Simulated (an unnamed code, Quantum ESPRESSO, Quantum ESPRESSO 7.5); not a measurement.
**Ru(0001), 6 layers: vacuum level and surface dipole**

Aim: the work function of each face of Ru(0001), 6 layers, and how it moves with functional, pseudopotentials and boundary condition.

Method: plane-wave DFT, PBE, GBRV ultrasoft pseudopotentials (cross-check by the unnamed code with PAW datasets), in Quantum ESPRESSO 7.5.

The experiments to compare with:

“Anisotropic work function of elemental crystals” (2019, arxiv:1902.07811) quotes from earlier work for Ru (polycrystalline sample, no single face): work function, loosely compared (polycrystalline sample, no single face) 4.7 eV.

## 1. The structure

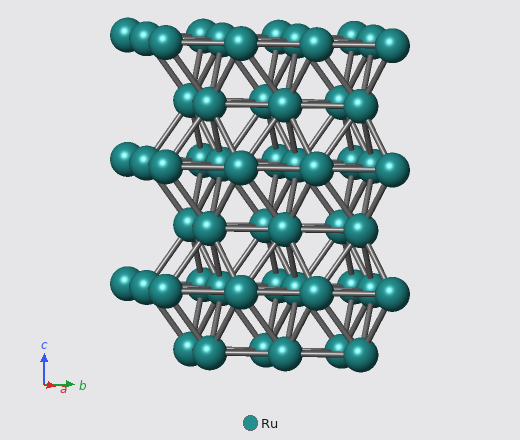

The starting structure, seen from the side, with the c axis up (ruthenium teal). 2×3×1 cells are drawn. Some periodic images of atoms are drawn too.

The cell holds 6 atoms: 6 Ru. Its edges and angles: a = 2.700 Å, b = 2.700 Å, c = 26.692 Å, α = 90.0°, β = 90.0°, γ = 60.0°. It derives from Ru. Vacuum lies along c.

Structure file:

```cif
data_structure
_symmetry_space_group_name_H-M 'P 1'
_symmetry_Int_Tables_number 1
_cell_length_a 2.7000
_cell_length_b 2.7000
_cell_length_c 26.6920
_cell_angle_alpha 90.000
_cell_angle_beta 90.000
_cell_angle_gamma 60.000
_cell_volume 168.52
loop_
_atom_site_label
_atom_site_type_symbol
_atom_site_fract_x
_atom_site_fract_y
_atom_site_fract_z
_atom_site_occupancy
Ru1 Ru 0.66667 0.66667 0.29972 1
Ru2 Ru 0.00000 0.00000 0.37983 1
Ru3 Ru 0.66667 0.66667 0.45994 1
Ru4 Ru 0.00000 0.00000 0.54006 1
Ru5 Ru 0.66667 0.66667 0.62017 1
Ru6 Ru 0.00000 0.00000 0.70028 1
```

## 2. Relaxation with pw.x

BFGS moves the free atoms until their forces fall under forc_conv_thr; those flagged 0 0 0 are held.

relax.in

```
&control
  prefix = 'relax'
  outdir = './out'
  pseudo_dir = './pseudo'
  nstep = 40
  forc_conv_thr = 0.001
  calculation = 'relax'
/
&system
  ibrav = 0
  nat = 6
  ntyp = 1
  ecutwfc = 40
  ecutrho = 200
  occupations = 'smearing'
  smearing = 'mv'
  degauss = 0.02
/
&electrons
  conv_thr = 1e-07
  mixing_beta = 0.4
  electron_maxstep = 120
  mixing_mode = 'local-TF'
/
&ions
/
ATOMIC_SPECIES
  Ru  101.0700  ru_pbe_v1.2.uspp.F.UPF
CELL_PARAMETERS angstrom
  2.70000000000000 0.00000000000000 0.00000000000000
  1.35000000000000 2.33826859021798 0.00000000000000
  0.00000000000000 0.00000000000000 26.69200000000000
ATOMIC_POSITIONS crystal
  Ru  0.666666666700 0.666666666700 0.299715270493
  Ru  0.000000000000 0.000000000000 0.379829162296
  Ru  0.666666666700 0.666666666700 0.459943054099 0 0 0
  Ru  0.000000000000 0.000000000000 0.540056945901 0 0 0
  Ru  0.666666666700 0.666666666700 0.620170837704
  Ru  0.000000000000 0.000000000000 0.700284729507
K_POINTS automatic
  12 12 1 0 0 0
```

Run with:

```bash
> OMP_NUM_THREADS=1 mpirun -n 4 pw.x -nk 4 -in relax.in > relax.out
```

What it wrote:

```text
Program PWSCF v.7.5 starts
[citation notice left out]

     Parallel version (MPI & OpenMP), running on       4 processor cores
     Number of MPI processes:                 4
     Threads/MPI process:                     1

     MPI processes distributed on     1 nodes
[...]
Current dimensions of program PWSCF are:
     Max number of different atomic species (ntypx) = 10
     Max number of k-points (npk) =  40000
     Max angular momentum in pseudopotentials (lmaxx) =  4
     Message from routine setup:
     using ibrav=0 with symmetry is DISCOURAGED, use correct ibrav instead

     K-points division:     npool     =       4
     Subspace diagonalization in iterative solution of the eigenvalue problem:
     a serial algorithm will be used

     G-vector sticks info
     --------------------
     sticks:   dense  smooth     PW     G-vecs:    dense   smooth      PW
     Sum         361     295     91                54491    38849    7287

     Using Slab Decomposition

     bravais-lattice index     =            0
     lattice parameter (alat)  =       5.1023  a.u.
     unit-cell volume          =    1137.1975 (a.u.)^3
     number of atoms/cell      =            6
     number of atomic types    =            1
     number of electrons       =        96.00
     number of Kohn-Sham states=           58
     kinetic-energy cutoff     =      40.0000  Ry
     charge density cutoff     =     200.0000  Ry
     scf convergence threshold =      1.0E-07
     mixing beta               =       0.4000
     number of iterations used =            8  local-TF  mixing
     energy convergence thresh.=      1.0E-04
     force convergence thresh. =      1.0E-03
     Exchange-correlation= SLA  PW   PBE  PBE
                           (   1   4   3   4   0   0   0)
     nstep                     =           40

     celldm(1)=   5.102261  celldm(2)=   0.000000  celldm(3)=   0.000000
     celldm(4)=   0.000000  celldm(5)=   0.000000  celldm(6)=   0.000000

     crystal axes: (cart. coord. in units of alat)
               a(1) = (   1.000000   0.000000   0.000000 )
               a(2) = (   0.500000   0.866025   0.000000 )
               a(3) = (   0.000000   0.000000   9.885926 )

     reciprocal axes: (cart. coord. in units 2 pi/alat)
               b(1) = (  1.000000 -0.577350  0.000000 )
               b(2) = (  0.000000  1.154701  0.000000 )
               b(3) = (  0.000000  0.000000  0.101154 )

     PseudoPot. # 1 for Ru read from file:
     ./pseudo/ru_pbe_v1.2.uspp.F.UPF
     Pseudo is Ultrasoft + core correction, Zval = 16.0
     Generated by new atomic code, or converted to UPF format
     Using radial grid of  967 points,  6 beta functions with:
                l(1) =   0
                l(2) =   0
                l(3) =   1
                l(4) =   1
                l(5) =   2
                l(6) =   2
     Q(r) pseudized with  8 coefficients,  rinner =    1.300   1.300   1.300
                                                       1.300   1.300

     atomic species   valence    mass     pseudopotential
     Ru               16.00   101.07000     Ru( 1.00)

     12 Sym. Ops., with inversion, found ( 6 have fractional translation)

   Cartesian axes

     site n.     atom                  positions (alat units)
         1        Ru     tau(   1) = (   1.0000000   0.5773503   2.9629630  )
         2        Ru     tau(   2) = (   0.0000000   0.0000000   3.7549630  )
         3        Ru     tau(   3) = (   1.0000000   0.5773503   4.5469630  )
         4        Ru     tau(   4) = (   0.0000000   0.0000000   5.3389630  )
         5        Ru     tau(   5) = (   1.0000000   0.5773503   6.1309630  )
         6        Ru     tau(   6) = (   0.0000000   0.0000000   6.9229630  )

     number of k points=    19  Marzari-Vanderbilt smearing, width (Ry)=  0.0200
                       cart. coord. in units 2pi/alat
        k(    1) = (   0.0000000   0.0000000   0.0000000), wk =   0.0138889
        k(    2) = (   0.0000000   0.0962250   0.0000000), wk =   0.0833333
        k(    3) = (   0.0000000   0.1924501   0.0000000), wk =   0.0833333
        k(    4) = (   0.0000000   0.2886751   0.0000000), wk =   0.0833333
        k(    5) = (   0.0000000   0.3849002   0.0000000), wk =   0.0833333
        k(    6) = (   0.0000000   0.4811252   0.0000000), wk =   0.0833333
        k(    7) = (   0.0000000  -0.5773503   0.0000000), wk =   0.0416667
        k(    8) = (   0.0833333   0.1443376   0.0000000), wk =   0.0833333
        k(    9) = (   0.0833333   0.2405626   0.0000000), wk =   0.1666667
        k(   10) = (   0.0833333   0.3367877   0.0000000), wk =   0.1666667
[...]
k(   19) = (   0.3333333  -0.5773503   0.0000000), wk =   0.0277778

     Dense  grid:    54491 G-vectors     FFT dimensions: (  24,  24, 240)

     Smooth grid:    38849 G-vectors     FFT dimensions: (  24,  24, 216)

     Estimated max dynamical RAM per process >     109.39 MB

     Estimated total dynamical RAM >     397.67 MB

     Initial potential from superposition of free atoms

     starting charge      89.9999, renormalised to      96.0000

     negative rho (up, down):  4.887E-01 0.000E+00
     Starting wfcs are   78 randomized atomic wfcs

     total cpu time spent up to now is        1.4 secs

     per-process dynamical memory:    61.6 Mb

     Self-consistent Calculation

     iteration #  1     ecut=    40.00 Ry     beta= 0.40
     Davidson diagonalization with overlap
     ethr =  1.00E-02,  avg # of iterations =  2.9

     negative rho (up, down):  4.707E-01 0.000E+00

     total cpu time spent up to now is        4.4 secs

     total energy              =   -1166.15174531 Ry
     estimated scf accuracy    <      10.99808852 Ry

     iteration #  2     ecut=    40.00 Ry     beta= 0.40
[...]
negative rho (up, down):  4.701E-01 0.000E+00

[...]
total energy              =   -1164.73691120 Ry
     estimated scf accuracy    <       3.61142258 Ry

     iteration #  3     ecut=    40.00 Ry     beta= 0.40
[...]
negative rho (up, down):  4.814E-01 0.000E+00

[...]
total energy              =   -1165.39498367 Ry
     estimated scf accuracy    <       0.01603248 Ry

     iteration #  4     ecut=    40.00 Ry     beta= 0.40
[...]
negative rho (up, down):  4.920E-01 0.000E+00

[...]
total energy              =   -1165.40002986 Ry
     estimated scf accuracy    <       0.00938649 Ry

     iteration #  5     ecut=    40.00 Ry     beta= 0.40
[...]
total cpu time spent up to now is       38.9 secs

     per-process dynamical memory:    67.8 Mb

     Self-consistent Calculation

     iteration #  1     ecut=    40.00 Ry     beta= 0.40
     Davidson diagonalization with overlap
     ethr =  1.00E-06,  avg # of iterations =  7.6

     negative rho (up, down):  4.790E-01 0.000E+00

     total cpu time spent up to now is       44.9 secs

     total energy              =   -1165.39870611 Ry
     estimated scf accuracy    <       0.09712714 Ry

[...]
iteration # 11     ecut=    40.00 Ry     beta= 0.40
[...]
negative rho (up, down):  4.791E-01 0.000E+00

[...]
End of self-consistent calculation

[...]
the Fermi energy is     8.9436 ev

!    total energy              =   -1165.40045617 Ry
     estimated scf accuracy    <       0.00000001 Ry
     smearing contrib. (-TS)   =      -0.00002737 Ry
     internal energy E=F+TS    =   -1165.40042879 Ry

     The total energy is F=E-TS. E is the sum of the following terms:
     one-electron contribution =  -12046.24017578 Ry
     hartree contribution      =    6042.53172905 Ry
     xc contribution           =    -155.48210717 Ry
     ewald contribution        =    4993.79012511 Ry

     convergence has been achieved in  11 iterations

     negative rho (up, down):  4.791E-01 0.000E+00

     Forces acting on atoms (cartesian axes, Ry/au):

     atom    1 type  1   force =     0.00000000    0.00000000    0.01510919
     atom    2 type  1   force =     0.00000000    0.00000000   -0.01427520
     atom    3 type  1   force =     0.00000000    0.00000000   -0.01652833
     atom    4 type  1   force =     0.00000000   -0.00000000    0.01652833
     atom    5 type  1   force =     0.00000000    0.00000000    0.01427520
     atom    6 type  1   force =     0.00000000   -0.00000000   -0.01510919

     Total force =     0.029396     Total SCF correction =     0.000478
     Energy error            =      2.1E-03 Ry
     Gradient error          =      1.5E-02 Ry/Bohr

     number of scf cycles    =   2
     number of bfgs steps    =   1

     energy             old  =   -1165.3983877971 Ry
     energy             new  =   -1165.4004561651 Ry

     CASE: energy            _new < energy            _old

     new trust radius        =       0.0298587515 bohr
     new conv_thr            =       0.0000000151 Ry

ATOMIC_POSITIONS (crystal)
Ru               0.6666666667        0.6666666667        0.3007839183
Ru               0.0000000000        0.0000000000        0.3787306973
Ru               0.6666666667        0.6666666667        0.4599430541    0   0   0
Ru               0.0000000000        0.0000000000        0.5400569459    0   0   0
Ru               0.6666666667        0.6666666667        0.6212693027
Ru               0.0000000000       -0.0000000000        0.6992160817

[...]
NEW-OLD atomic charge density approx. for the potential

     negative rho (up, down):  4.740E-01 0.000E+00

     total cpu time spent up to now is       70.6 secs

     per-process dynamical memory:    67.8 Mb

     Self-consistent Calculation

     iteration #  1     ecut=    40.00 Ry     beta= 0.40
     Davidson diagonalization with overlap
     ethr =  1.00E-06,  avg # of iterations =  7.6

     negative rho (up, down):  4.740E-01 0.000E+00

     total cpu time spent up to now is       76.8 secs

     total energy              =   -1165.39997797 Ry
     estimated scf accuracy    <       0.07405471 Ry

[...]
iteration # 12     ecut=    40.00 Ry     beta= 0.40
[...]
negative rho (up, down):  4.741E-01 0.000E+00

[...]
End of self-consistent calculation

[...]
the Fermi energy is     8.9626 ev

!    total energy              =   -1165.40141476 Ry
     estimated scf accuracy    <          5.9E-09 Ry
     smearing contrib. (-TS)   =      -0.00042595 Ry
     internal energy E=F+TS    =   -1165.40098880 Ry

     The total energy is F=E-TS. E is the sum of the following terms:
     one-electron contribution =  -12065.46527055 Ry
     hartree contribution      =    6052.16225357 Ry
     xc contribution           =    -155.50413267 Ry
     ewald contribution        =    5003.40616084 Ry

     convergence has been achieved in  12 iterations

     negative rho (up, down):  4.741E-01 0.000E+00

     Forces acting on atoms (cartesian axes, Ry/au):

     atom    1 type  1   force =     0.00000000    0.00000000    0.00376009
     atom    2 type  1   force =     0.00000000    0.00000000    0.00065395
     atom    3 type  1   force =     0.00000000    0.00000000   -0.01883502
     atom    4 type  1   force =     0.00000000    0.00000000    0.01883502
     atom    5 type  1   force =     0.00000000    0.00000000   -0.00065395
     atom    6 type  1   force =     0.00000000    0.00000000   -0.00376009

     Total force =     0.005397     Total SCF correction =     0.000759
     SCF correction compared to forces is large: reduce conv_thr to get better values
     Energy error            =      9.6E-04 Ry
     Gradient error          =      3.8E-03 Ry/Bohr

     number of scf cycles    =   3
     number of bfgs steps    =   2

     energy             old  =   -1165.4004561651 Ry
     energy             new  =   -1165.4014147559 Ry

     CASE: energy            _new < energy            _old

     new trust radius        =       0.0064229753 bohr
     new conv_thr            =       0.0000000038 Ry

ATOMIC_POSITIONS (crystal)
Ru               0.6666666667        0.6666666667        0.3009112558
Ru               0.0000000000        0.0000000000        0.3787029507
Ru               0.6666666667        0.6666666667        0.4599430541    0   0   0
Ru               0.0000000000        0.0000000000        0.5400569459    0   0   0
Ru               0.6666666667        0.6666666667        0.6212970493
Ru               0.0000000000       -0.0000000000        0.6990887442

[...]
NEW-OLD atomic charge density approx. for the potential

     negative rho (up, down):  4.725E-01 0.000E+00

     total cpu time spent up to now is      105.4 secs

     per-process dynamical memory:    67.8 Mb

[...]
!    total energy              =   -1165.40144877 Ry
[...]
Total force =     0.004570     Total SCF correction =     0.000441
[...]
number of bfgs steps    =   3
[...]
energy             new  =   -1165.4014487740 Ry
[...]
new trust radius        =       0.0100071751 bohr
[...]
!    total energy              =   -1165.40148951 Ry
[...]
Total force =     0.004862     Total SCF correction =     0.000149
[...]
number of bfgs steps    =   4
[...]
energy             new  =   -1165.4014895112 Ry
[...]
new trust radius        =       0.0120187065 bohr
[...]
!    total energy              =   -1165.40153889 Ry
[...]
Total force =     0.004220     Total SCF correction =     0.000077
[...]
number of bfgs steps    =   5
[...]
energy             new  =   -1165.4015388892 Ry
[...]
new trust radius        =       0.0109694005 bohr
[...]
Self-consistent Calculation

     iteration #  1     ecut=    40.00 Ry     beta= 0.40
     Davidson diagonalization with overlap
     ethr =  1.00E-06,  avg # of iterations =  6.9

     negative rho (up, down):  4.714E-01 0.000E+00

     total cpu time spent up to now is      209.4 secs

     total energy              =   -1165.39836549 Ry
     estimated scf accuracy    <       0.20127425 Ry

[...]
iteration #  9     ecut=    40.00 Ry     beta= 0.40
[...]
negative rho (up, down):  4.714E-01 0.000E+00
[key lines of the parts left out:]
total energy              =   -1165.40156456 Ry
the Fermi energy is     8.9674 ev
convergence has been achieved in  13 iterations
```

The job ended after 4 min (4 MPI ranks of Arm Neoverse V2, shared host; peak memory 0.55 GiB).

Relaxation path:

```
step  energy less that of the first step (eV)  largest force (eV/Å)
   1                                   0.0000                0.6979
   2                                  -0.0281                0.3885
   3                                  -0.0412                0.0967
   4                                  -0.0416                0.0603
   5                                  -0.0422                0.0878
   6                                  -0.0429                0.0748
   7                                  -0.0433                0.0246
```

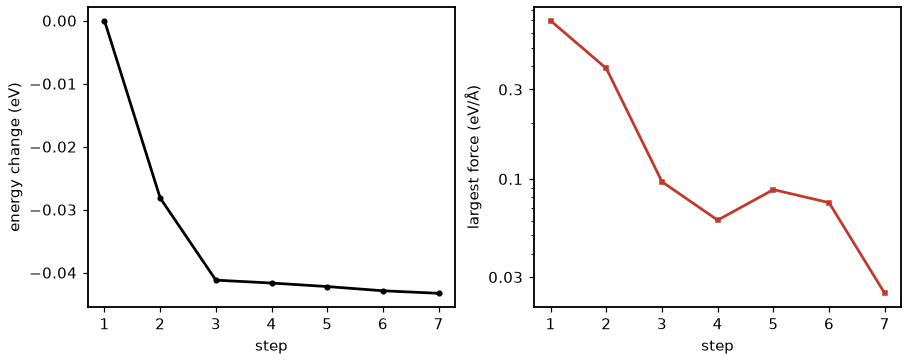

Energy and largest force along the relaxation.

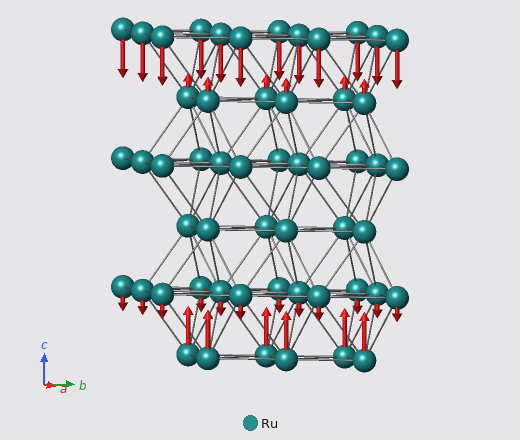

Displacements in the relaxation, exaggerated; the longest in the cell stands for 0.05 Å. 2×3×1 cells are drawn. Some periodic images of atoms are drawn too.

The atoms that moved most (Å):

```
atom     dx     dy      dz  length
 Ru1  0.000  0.000   0.049   0.049
 Ru6  0.000  0.000  -0.049   0.049
 Ru5  0.000  0.000   0.019   0.019
 Ru2  0.000  0.000  -0.019   0.019
```

The relaxed structure:

```xyz
6
Lattice="2.7000 0.0000 0.0000 1.3500 2.3383 0.0000 0.0000 0.0000 26.6920" Properties=species:S:1:pos:R:3
Ru    2.7000    1.5588    8.0487
Ru    0.0000    0.0000   10.1199
Ru    2.7000    1.5588   12.2768
Ru    0.0000    0.0000   14.4152
Ru    2.7000    1.5588   16.5721
Ru    0.0000    0.0000   18.6433
```

The relaxation lowers the energy by 7 meV an atom. On the free atoms the largest force ends at 0.025 eV/Å.

Read from the output:

| Item | Value |
| --- | --- |
| free energy | -15856.0961 eV |
| Fermi energy | 8.966 eV |

The program's own clock; routines nest. Time by routine:

```
     routine  wall time (s)   calls
       PWSCF          240.3       1
   electrons          235.8       7
     c_bands          178.7      86
     cegterg            170     430
       h_psi          110.9    1804
        fftw          97.88  144176
    vloc_psi          89.22    1804
    sum_band          28.59      86
     mix_rho          20.53      86
      calbec          15.91    2374
        ffts          13.49    9774
h_psi:calbec          10.34    1804
  add_vuspsi          10.32    1804
       s_psi          10.27    1804
```

[end of part 1 of 6]

[Logs are printed without paths, hosts, clocks, repeated set-up lines and the standing remarks that a program may print on its own settings, such as how far it seeks lower states.]

[Hosts, paths, dates, database ids (printed as entryN), source tags and the programs' standing remarks are cut or masked in the printed files.]

[Maps of the electrostatic potential energy from the unnamed code leave out the sawtooth potential of an applied field or a dipole correction, so their vacuum need not be flat; planar profiles and work functions include it.]
